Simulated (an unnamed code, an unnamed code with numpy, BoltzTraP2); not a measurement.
## BaAlGeH: hole mobility, acoustic against temperature, fitted and tested on a withheld row

System: BaAlGeH, 1 Ba, 1 Al, 1 Ge and 1 H in the cell, space group P3m1. Cell as run: a = 4.329, b = 4.329, c = 5.092 Å, angles 90.0, 90.0, 120.0°, 4 atoms. From the study “What limits the mobility in BaAlGeH”.

Method: DFT PBEsol, scalar-relativistic, plane waves, PAW (unnamed code). Settings shared by all rows: cutoff 420 eV. The relaxation-time mobilities include in-scattering, computed again from the inputs after a first pass without it. The continuum model cannot tell whether a carrier traps itself on a few atoms, as holes do in many halides and oxides. Two models stand side by side: the polaron model dresses the carrier and counts polar modes alone, while the relaxation-time model keeps the bare mass and adds acoustic and impurity scattering, so their mobilities need not agree. Hellwarth's formula also reads low where kT is well under the phonon energy, by about 3kT/2ħω. These are closed-form models on parabolic, isotropic bands, good for trends.

Models at n = N_ionised = 1e16 cm^-3; no intervalley or optical deformation scattering.

Results; the value marked ? is withheld:

```
temperature (K)  hole mobility, acoustic (cm²/Vs)
            100                              3750
            150                              2040
            200                              1330
            300                               722
            400                               469
            500                                 ?
            700                               203
```

What hole mobility, acoustic should the row at temperature = 500 K hold? Fit a suitable law to the other rows.

**Law.** Phonon-limited mobilities often follow a power of the temperature over a limited range, a straight line of ln μ against ln T. Only rows from 200 K up are used. In symbols, ln μ = c0 + c1 ln T, with hole mobility, acoustic in cm²/Vs.

**Fit.** Least squares on 4 rows: the means are 5.88617 for ln T and 6.30968 for ln μ; the sums about the means are Sxx = 0.832076 and Sxy = -1.24823. So c1 = Sxy/Sxx = -1.5001 and c0 = 6.30968 − c1 × 5.88617 = 15.14.

```
temperature (K)    ln T    ln μ  computed     fit  computed − fit
            200  5.2983  7.1929      1330  1328.8             1.2
            300  5.7038  6.5820       722   723.2            -1.2
            400  5.9915  6.1506       469   469.7            -0.7
            700  6.5511  5.3132       203   202.9             0.1
```

The exponent is c1 = -1.5, so μ goes as T^-1.5 over this range. This recovers the T^(−3/2) law that the deformation-potential formula has built in.

**Prediction.** At temperature = 500 K, ln T = 6.2146, the fit gives ln μ = 5.8175, so the law predicts 336.1 cm²/Vs. The computed value is 336 cm²/Vs, within one unit of its last digit of the prediction. The row lies between fitted rows, so this is an interpolation.

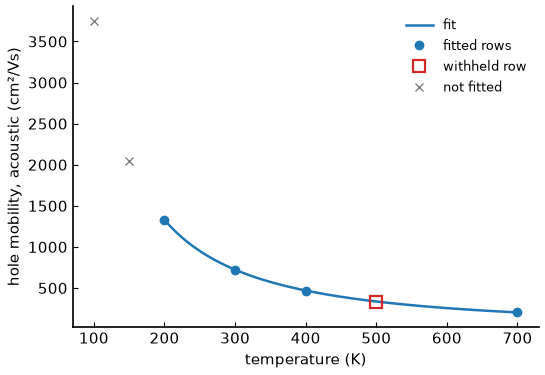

The rows, the fitted law and the withheld row.

Wall times in the study that this comes from, which may hold more runs than are used here (PBEsol, BaAlGeH, 4 atoms), all on 2 threads of AMD EPYC 9R45 (Zen 5), shared host:

| program | run | k-mesh | cutoff | dense mesh | runs | wall time |
| --- | --- | --- | --- | --- | --- | --- |
| unnamed code | SCF | 6×6×4 | 420 eV | – | 1 | 1.5 s |
| unnamed code | cell relaxation | 9×9×6 | 420 eV | – | 2 | 9.6 to 12 s each |
| unnamed code | SCF, dense-mesh levels and bands, from a saved state | 9×9×6 | 420 eV | 18×18×12 | 1 | 11 s |
| unnamed code | SCF and states at listed k-points, from a saved state | 9×9×6 | 420 eV | – | 3 | 2.3 to 7.4 s each |
| BoltzTraP2 | BoltzTraP2 interpolation and integration | – | – | 18×18×12 | 1 | 3.3 s |
| unnamed code | relaxation of atoms and states at listed k-points | 6×6×4 | 420 eV | – | 6 | 4.3 to 7.4 s each |
| unnamed code | DFPT phonons | 9×9×6 | 420 eV | – | 1 | 67 s |

[Launcher and loader lines and one remark on files are left out of these logs.]

[Logs are printed without paths, hosts, clocks, repeated set-up lines and the standing remarks that a program may print on its own settings, such as how far it seeks lower states.]

[Hosts, paths, dates, database ids (printed as entryN), source tags and the programs' standing remarks are cut or masked in the printed files.]
